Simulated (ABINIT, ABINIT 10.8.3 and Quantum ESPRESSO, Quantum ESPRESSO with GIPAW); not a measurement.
# NMR shieldings of CaS (Oldhamite) in space group Fm-3m by two methods

Aim: the absolute shielding of each site of CaS (Oldhamite) in space group Fm-3m by linear response (GIPAW) and by the converse method, at several levels, with their costs.

Calculated with ABINIT 10.8.3 and Quantum ESPRESSO with GIPAW; DFT, plane-wave PAW; levels as the steps name them.

The database entry behind the starting cell differs from later determinations by our own check (0.1 to 0.3 % short, probably kX units), so it need not match the best structure at ambient conditions.

## Step 1: Set-up

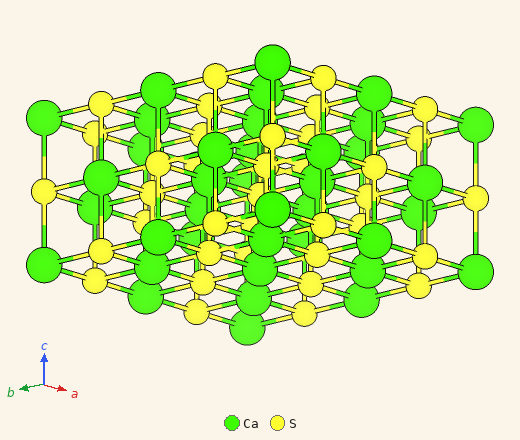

The starting structure, seen from a free direction (calcium green, sulfur yellow). 2×2×1 cells are drawn. This picture shows the conventional cell, with its axes. Some periodic images of atoms are drawn too.

## Step 2: GIPAW: ground state

GIPAW goes first: it uses the crystal's symmetry and gives all sites in one run, so it is the cheaper road.

A patched development version of Quantum ESPRESSO; PAW files made with ld1.x from the pslibrary 1.0.0 recipes.

Input file scf.in:

```
&control
  calculation = 'scf'
  prefix = 'x'
  outdir = './tmp/'
  pseudo_dir = './'
/
&system
  ibrav = 0
  nat = 2
  ntyp = 2
  ecutwfc = 55
  ecutrho = 330
  nbnd = 10
/
&electrons
  conv_thr = 1.0d-10
  mixing_beta = 0.7
  electron_maxstep = 100
/
ATOMIC_SPECIES
  Ca 40.078 Ca.pbe-spn-kjpaw_psl.1.0.0-gipaw.UPF
  S 32.060 S.pbe-n-kjpaw_psl.1.0.0-gipaw.UPF
CELL_PARAMETERS angstrom
  0.00000000 2.84300000 2.84300000
  2.84300000 0.00000000 2.84300000
  2.84300000 2.84300000 0.00000000
ATOMIC_POSITIONS crystal
  Ca 0.00000000 0.00000000 0.00000000
  S 0.50000000 0.50000000 0.50000000
K_POINTS automatic
  5 5 5 0 0 0
```

The run is started by

```
> mpirun -np 4 pw.x -nk 4 -in scf.in > scf.out
```

Numbers of over 12 decimals in the logs are rounded to 6 here.

Log:

```text
using ibrav=0 with symmetry is DISCOURAGED, use correct ibrav instead

     bravais-lattice index     =            0
     lattice parameter (alat)  =       7.5979  a.u.
     unit-cell volume          =     310.1396 (a.u.)^3
     number of atoms/cell      =            2
     number of atomic types    =            2
     number of electrons       =        16.00
     number of Kohn-Sham states=           10
     kinetic-energy cutoff     =      55.0000  Ry
     charge density cutoff     =     330.0000  Ry
     scf convergence threshold =      1.0E-10
     mixing beta               =       0.7000
     number of iterations used =            8  plain     mixing
     Exchange-correlation= SLA-PW-PBX-PBC
                           (   1   4   3   4   0   0   0)
[...]
Ca               10.00    40.07800     Ca( 1.00)
     S                 6.00    32.06000     S ( 1.00)

     48 Sym. Ops., with inversion, found
[...]
number of k points=    10
[...]
Dense  grid:    31283 G-vectors     FFT dimensions: (  45,  45,  45)

     Smooth grid:    16961 G-vectors     FFT dimensions: (  36,  36,  36)

     Initial potential from superposition of free atoms

     starting charge      15.9951, renormalised to      16.0000
     Starting wfcs are   12 randomized atomic wfcs

     Self-consistent Calculation

     iteration #  1     ecut=    55.00 Ry     beta= 0.70
     Davidson diagonalization with overlap
     ethr =  1.00E-02,  avg # of iterations =  6.2

     Threshold (ethr) on eigenvalues was too large:
     Diagonalizing with lowered threshold

     Davidson diagonalization with overlap
     ethr =  7.67E-04,  avg # of iterations =  6.6

     total energy              =    -200.08576246 Ry
     estimated scf accuracy    <       0.08831477 Ry

     iteration #  2     ecut=    55.00 Ry     beta= 0.70
     Davidson diagonalization with overlap
     ethr =  5.52E-04,  avg # of iterations =  5.9

     total energy              =    -200.12065169 Ry
     estimated scf accuracy    <       0.03511252 Ry

     iteration #  3     ecut=    55.00 Ry     beta= 0.70
[...]
total energy              =    -200.12483538 Ry
     estimated scf accuracy    <       0.00234831 Ry

[...]
c_bands: 2 eigenvalues not converged on the other pools
[...]
c_bands:  1 eigenvalues not converged
     c_bands:  3 eigenvalues not converged
     c_bands: 2 eigenvalues not converged on the other pools
[...]
c_bands: 1 eigenvalues not converged on the other pools
[...]
total energy              =    -200.12805496 Ry
[...]
iteration # 13     ecut=    55.00 Ry     beta= 0.70
     Davidson diagonalization with overlap
     c_bands: 1 eigenvalues not converged on the other pools
     ethr =  1.02E-09,  avg # of iterations =  5.4

     total energy              =    -200.12805503 Ry
     estimated scf accuracy    <          5.7E-09 Ry

     iteration # 14     ecut=    55.00 Ry     beta= 0.70
     Davidson diagonalization with overlap
     c_bands: 1 eigenvalues not converged on the other pools
     ethr =  3.59E-11,  avg # of iterations =  7.7

     The highest empty levels of an scf can be off by 1 eV or more

     End of self-consistent calculation
     [one-electron energies left out]

     highest occupied, lowest unoccupied level (ev):     6.0846    8.5646

!    total energy              =    -200.12805504 Ry
     total all-electron energy =     -2159.500187 Ry
     estimated scf accuracy    <          3.2E-11 Ry

     The total energy is the sum of the following terms:
     one-electron contribution =     -25.31413276 Ry
     hartree contribution      =      18.87402178 Ry
     xc contribution           =     -17.36360973 Ry
     ewald contribution        =     -70.20106092 Ry
     one-center paw contrib.   =    -106.12327341 Ry

     convergence has been achieved in  14 iterations
[...]
JOB DONE.
```

The job ended after 5.8 s (4 MPI ranks of Arm Neoverse V2, shared host; peak memory 0.4 GiB; 23 s of CPU time).

## Step 3: GIPAW: response

Input file nmr.in:

```
&inputgipaw
  job = 'nmr'
  prefix = 'x'
  tmp_dir = './tmp/'
  restart_mode = 'from_scratch'
  verbosity = 'low'
  q_gipaw = 0.01
  spline_ps = .true.
  conv_threshold = 1.0d-14
  use_nmr_macroscopic_shape = .false.
  pawproj(1) = .true.
  pawproj(2) = .true.
/
```

The run is started by

```
> mpirun -np 4 gipaw.x -in nmr.in > nmr.out
```

Log:

```text
[banner, memory and clock lines left out]
[a note of our patched build left out]

     Parallelizing q-star over 1 images

     IMPORTANT: XC functional enforced from input :
     Exchange-correlation= PBE
                           (   1   4   3   4   0   0   0)
     Any further DFT definition will be discarded
     Please, verify this is what you really want

[...]
projs nearly linearly dependent: l=0  n1,n2= 1, 2  s=  0.99170024
[...]
alpha_pv=     78.4093 eV

     spline_ps is .false., expect some extrapolation errors

     q-space interpolation up to    66.00 Rydberg

     GIPAW job: nmr
     NMR macroscopic correction: no
[...]
Computing the magnetic susceptibility     isolve=0    ethr=  0.1000E-13
     Starting from scratch
     k-point #    1 of    10      pool #  1    cpu time:       0.6
     c_bands:  1 eigenvalues not converged
     c_bands:  1 eigenvalues not converged
     c_bands:  1 eigenvalues not converged
     c_bands:  2 eigenvalues not converged
     c_bands:  1 eigenvalues not converged
     c_bands:  1 eigenvalues not converged
[...]
c_bands:  1 eigenvalues not converged
     c_bands:  2 eigenvalues not converged
     c_bands:  1 eigenvalues not converged
     c_bands:  1 eigenvalues not converged
     c_bands:  1 eigenvalues not converged
[...]
ATTENTION: ik=   3  ibnd= 10  eigenvalues differ too much!
        12.5787     11.9779
     c_bands:  1 eigenvalues not converged
     ATTENTION: ik=   3  ibnd= 10  eigenvalues differ too much!
        12.5787     11.9916
     c_bands:  1 eigenvalues not converged
     ATTENTION: ik=   3  ibnd= 10  eigenvalues differ too much!
        12.5787     11.9256
     c_bands:  1 eigenvalues not converged
     ATTENTION: ik=   3  ibnd= 10  eigenvalues differ too much!
        12.5787     11.9916
     c_bands:  1 eigenvalues not converged
     ATTENTION: ik=   3  ibnd= 10  eigenvalues differ too much!
        12.5787     11.9256
     c_bands:  1 eigenvalues not converged
     ATTENTION: ik=   3  ibnd= 10  eigenvalues differ too much!
        12.5787     11.9256
     c_bands:  1 eigenvalues not converged
     ATTENTION: ik=   3  ibnd= 10  eigenvalues differ too much!
        12.5787     11.9916
[...]
c_bands:  1 eigenvalues not converged
     ATTENTION: ik=   5  ibnd= 10  eigenvalues differ too much!
        12.1675     11.9627
     c_bands:  1 eigenvalues not converged
     c_bands:  2 eigenvalues not converged
     ATTENTION: ik=   5  ibnd= 10  eigenvalues differ too much!
        12.1675     11.9442
     c_bands:  1 eigenvalues not converged
     ATTENTION: ik=   5  ibnd= 10  eigenvalues differ too much!
        12.1675     11.9442
[...]
ATTENTION: ik=   8  ibnd= 10  eigenvalues differ too much!
        12.0737     11.5969
     ATTENTION: ik=   8  ibnd= 10  eigenvalues differ too much!
        12.0737     11.6112
     ATTENTION: ik=   8  ibnd= 10  eigenvalues differ too much!
        12.0737     11.5815
     ATTENTION: ik=   8  ibnd= 10  eigenvalues differ too much!
        12.0737     11.5994
     ATTENTION: ik=   8  ibnd= 10  eigenvalues differ too much!
        12.0737     11.5994
     ATTENTION: ik=   8  ibnd= 10  eigenvalues differ too much!
        12.0737     11.5994
     ATTENTION: ik=   8  ibnd= 10  eigenvalues differ too much!
        12.0737     11.5994
[...]
End of magnetic susceptibility calculation

     f-sum rule (1st term):
           -17.0281         -0.0000         -0.0000
            -0.0000        -17.0281         -0.0000
            -0.0000         -0.0000        -17.0281

     f-sum rule (2nd term):
            -0.3908         -0.0000         -0.0000
            -0.0000         -0.3908         -0.0000
            -0.0000         -0.0000         -0.3908

     f-sum rule (should be   -17.3719):
           -17.4189         -0.0000         -0.0000
            -0.0000        -17.4189         -0.0000
            -0.0000         -0.0000        -17.4189

[... susceptibilities left out ...]
     Contributions to the NMR chemical shifts: -------------------------------

     Macroscopic shape contribution in ppm:                    0.00
             0.0000          0.0000          0.0000
             0.0000          0.0000          0.0000
             0.0000          0.0000          0.0000

     Core contribution in ppm:

     Atom  1  Ca  pos: (  0.000000  0.000000  0.000000)  core sigma:        1265.05
     Atom  2  S   pos: (  0.707107  0.707107  0.707107)  core sigma:         979.79

     Bare contribution in ppm:

     Atom  1  Ca  pos: (  0.000000  0.000000  0.000000)  bare sigma:          65.48
[...]
Atom  2  S   pos: (  0.707107  0.707107  0.707107)  bare sigma:          17.48
[...]
Diamagnetic contribution in ppm:

     Atom  1  Ca  pos: (  0.000000  0.000000  0.000000)  dia sigma:          -4.15
[...]
Atom  2  S   pos: (  0.707107  0.707107  0.707107)  dia sigma:          -5.31
[...]
Paramagnetic contribution in ppm:

     Atom  1  Ca  pos: (  0.000000  0.000000  0.000000)  para sigma:        -636.60
[...]
Atom  2  S   pos: (  0.707107  0.707107  0.707107)  para sigma:        -743.01
[...]
Paramagnetic US occ-occ contribution in ppm:

     Atom  1  Ca  pos: (  0.000000  0.000000  0.000000)  para_oo sigma:          -1.11
[...]
Atom  2  S   pos: (  0.707107  0.707107  0.707107)  para_oo sigma:           2.70
[...]
Paramagnetic US L_R Q_R contribution in ppm:

     Atom  1  Ca  pos: (  0.000000  0.000000  0.000000)  para_lq sigma:         276.09
[...]
Atom  2  S   pos: (  0.707107  0.707107  0.707107)  para_lq sigma:         104.64
[...]
Total NMR chemical shifts in ppm: ---------------------------------------
     (adopting the Simpson convention for anisotropy and asymmetry)-----------

     Atom  1  Ca  pos: (  0.000000  0.000000  0.000000)  Total sigma:         964.76
[...]
Ca      1    anisotropy:      0.00    eta:    0.0000
[...]
Atom  2  S   pos: (  0.707107  0.707107  0.707107)  Total sigma:         356.30
[...]
S       2    anisotropy:     -0.00    eta:    0.0000
[...]
```

Wall time 33 s (4 MPI ranks); peak memory 0.28 GiB; 2.2 min of CPU time.

(Part 1 of 2 ends here.)

[Banner, clock, file and dataset-listing lines were taken out of the logs.]

[Logs are printed without paths, hosts, clocks, repeated set-up lines and the standing remarks that a program may print on its own settings, such as how far it seeks lower states.]

[Hosts, paths, dates, database ids (printed as entryN), source tags and the programs' standing remarks are cut or masked in the printed files.]

[This study's Quantum ESPRESSO runs used a patched development version (8.0dev).]
